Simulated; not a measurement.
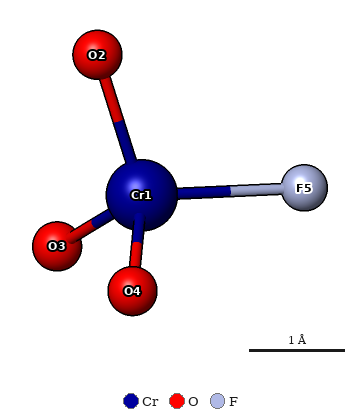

The input geometry (ball-and-stick view, seen at a tilt; atoms are numbered from 1 in the order of the input). Sticks mark near contacts.

**CrO₃F: single-point calculation**

CrO₃F, multiplicity 2, computed with UKS r2SCAN-D4/def2-TZVPD.

The geometry comes from this level: PBE-D4/def2-SVPD.

## Input file
```yaml
crystal:
  periodic: [false, false, false]
  atoms:
    - {symbol: Cr, position_ang: [0.024930, 0.042995, 0.017925]}
    - {symbol: O, position_ang: [0.021262, -0.000032, 1.627241]}
    - {symbol: O, position_ang: [1.534008, 0.027518, -0.542621]}
    - {symbol: O, position_ang: [-0.759768, 1.344736, -0.512629]}
    - {symbol: F, position_ang: [-0.820431, -1.415217, -0.589906]}
basis:
  gaussian: {orbitals: def2-TZVPD, initial_orbitals: start.molden}
magnetization: {spin_polarized: true, initial_magnetization: 1}
hamiltonian: {xc: r2scan, dispersion: d4}
scf: {omitted_lower_state_checks: [starts]}
output: {orbitals: {seedname: orbitals}}
```

Launch command:
```bash
dft run in.yaml --threads 4 --pin off --events-out ev --progress --plain --max-ram 3916MiB
```

## What the program printed
```
Functional definition: r2SCAN
  name "r2SCAN"
  cite "Furness, Kaplan, Ning, Perdew & Sun, J. Phys. Chem. Lett. 11, 8208 (2020) doi:10.1021/acs.jpclett.0c02405"
  cite "Furness, Kaplan, Ning, Perdew & Sun, J. Phys. Chem. Lett. 11, 9248 (2020) doi:10.1021/acs.jpclett.0c03077"
  parent r2scan
  parameter k0 = 0.174
  parameter k1 = 0.065
  parameter a1 = 4.9479
  exchange = r2scan_x(k0 = k0, k1 = k1, a1 = a1)
  correlation = r2scan_c
these checks for a lower state are left out or cut short: starts
1191 factors; their error is unknown
mean field evaluation 1: about -37279.7516 eV, gradient 5.4e0 eV
mean field evaluation 2: about -37279.8796 eV, gradient 3.0e-1 eV
mean field evaluation 4: about -37279.8771 eV, gradient 1.0e-1 eV
mean field evaluation 8: about -37279.8772 eV, gradient 2.3e-5 eV
mean field -37279.87715188 eV, -1370.0102161233 hartree, gradient 2.3e-5 eV, S^2 0.816257; 0 other end points of the search recorded, 0 dependent functions left out
reference -37279.87718738 eV, -1370.0102174278 hartree; 29, 28 occupied and 179, 180 virtual orbitals, 1191 factors
Total energy: -37279.90321692 eV, -1370.0111739959 hartree
Checks for a lower state left out: starts
```

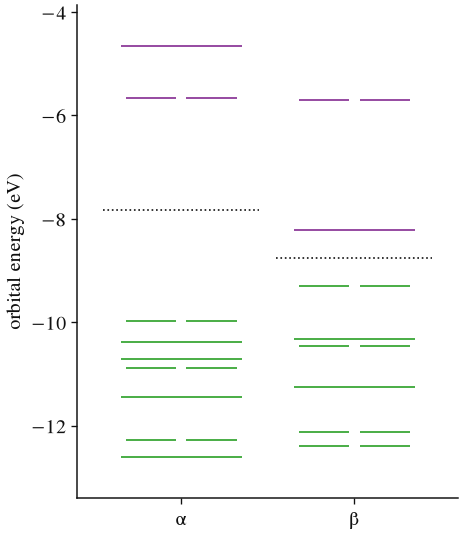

Orbital energies near the frontier for α and β spins; the dotted line parts filled from empty levels, and levels within 0.02 eV of each other stand side by side. α: highest filled −9.98 eV, lowest empty −5.66 eV, 4.32 eV apart; β: highest filled −9.31 eV, lowest empty −8.21 eV, 1.10 eV apart.

## Summary

| quantity | value |
| --- | --- |
| outcome | converged |
| total energy | −37279.9032 eV |
| mean-field energy | −37279.8772 eV |
| dispersion energy | −0.0260 eV |
| ⟨S²⟩ | 0.816 |
| SCF solution under orbital rotations | stable |
| HOMO (either spin) | −9.31 eV |
| LUMO (either spin) | −8.21 eV |
| hardware | 4 threads of Arm Neoverse V2, 23 GiB of memory available, shared host |
| wall time | 7.5 s (CPU time 27 s) |
| peak memory | 0.41 GiB |
